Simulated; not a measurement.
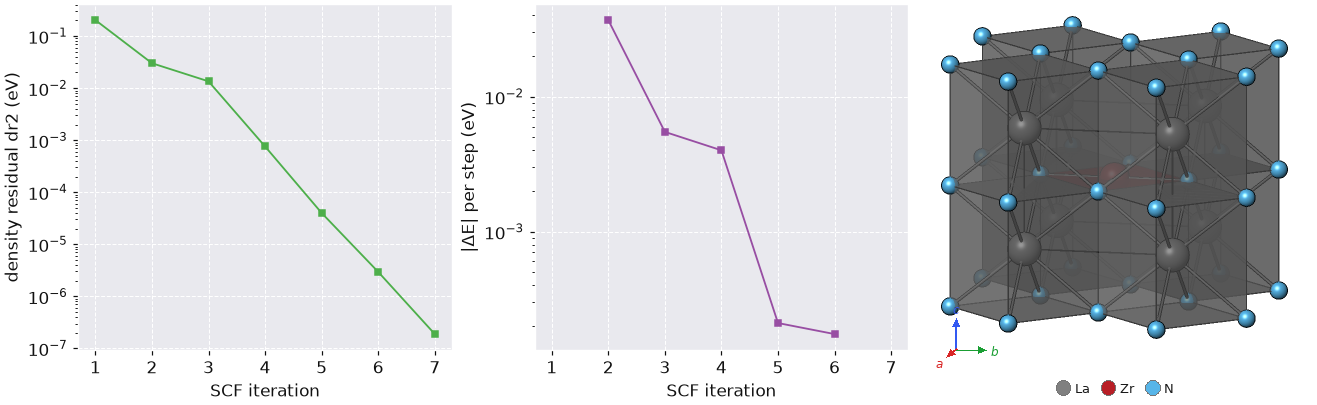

Beside the plot: the structure in its conventional cell.

The plot shows the SCF iterations of a calculation: density residual dr2, step-to-step change of the Harris–Foulkes energy. Energy differences below 3 × 10⁻⁶ eV aren't drawn. The starting density is a sum of atomic densities corrected by a trained network.

LaZrN2 (4 atoms in the cell), run with an electronic-structure code.

```
crystal:
  lattice:
    - [4.3149864461, 0.0, 0.0]
    - [0.0, 4.3149864461, 0.0]
    - [0.0, 0.0, 3.5051840288]
  atoms:
    - { symbol: La, position: [0.0, 0.0, 0.0] }
    - { symbol: Zr, position: [0.5, 0.5, 0.5] }
    - { symbol: "N", position: [0.0, 0.5, 0.5] }
    - { symbol: "N", position: [0.5, 0.0, 0.5] }
  symmetry: { detect: false }
basis:
  ecutwfc: 420
kpoints:
  mp_grid: { grid: [12, 12, 14] }
hamiltonian:
  xc: pbe
scf:
  occupations: { method: gaussian, width: 0.1 }
output:
  forces: true
  eigenvalues: true
  stress: true
```

Command:
```bash
dft run input.yaml --threads 1 --pin off --max-ram 2560MiB --backend cpu --events-out ev --progress --plain --runs-dir out
```

Was self-consistency reached?

Answer. It was still iterating, at step 7, when the time limit ended it. The residual is still falling at the last step (down to 1.9 × 10⁻⁷). From the first spectrum the program read the system as a metal and chose the Kerker preconditioner.

What is the residual at the start and at the end?

Answer. It starts near 0.2 and ends near 2 × 10⁻⁷ eV.

The run behind this (4 atoms in its input) was stopped at its time limit after 1.9 min of wall time on one thread of Intel Xeon at 2.7 GHz, with a peak memory of 1.4 GiB. The host was shared with other jobs. The program was a development build.
